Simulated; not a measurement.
# H interstitial in ZnS: how the atoms around it move

An H interstitial in ZnS, a crystal with space group F4̄3m: charge state −1, in a supercell of 55 atoms. The atoms were relaxed with r²SCAN.

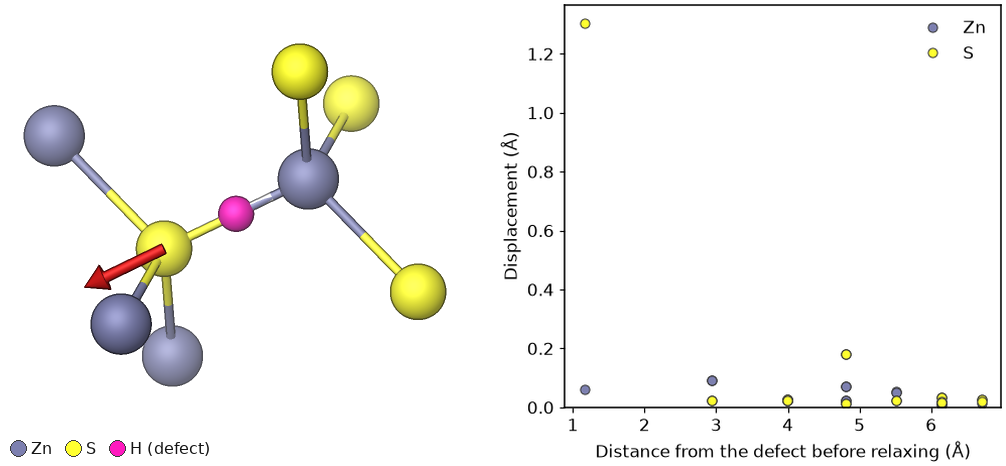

Left: the surroundings of the defect before relaxing, with arrows that show the displacements. Right: how far each other atom moves.

The nearest neighbours of the H atom are one Zn and one S. Their distance from it grows from 1.17 to 1.85 Å on average. They don't all do so alike: afterwards they lie between 1.49 and 2.20 Å away. H itself leaves the site's centre by 0.26 Å. The largest displacement of another atom is 1.30 Å; beyond 5.7 Å, half the shortest distance between a defect and its periodic image, no atom moves by more than 0.04 Å.

The run (relaxation of atoms, r2SCAN, Zn27HS27, 55 atoms, charge -1, k-mesh 1×1×1, cutoff 500 eV) took 5.8 min on 4 threads of Arm Neoverse V1, shared host.
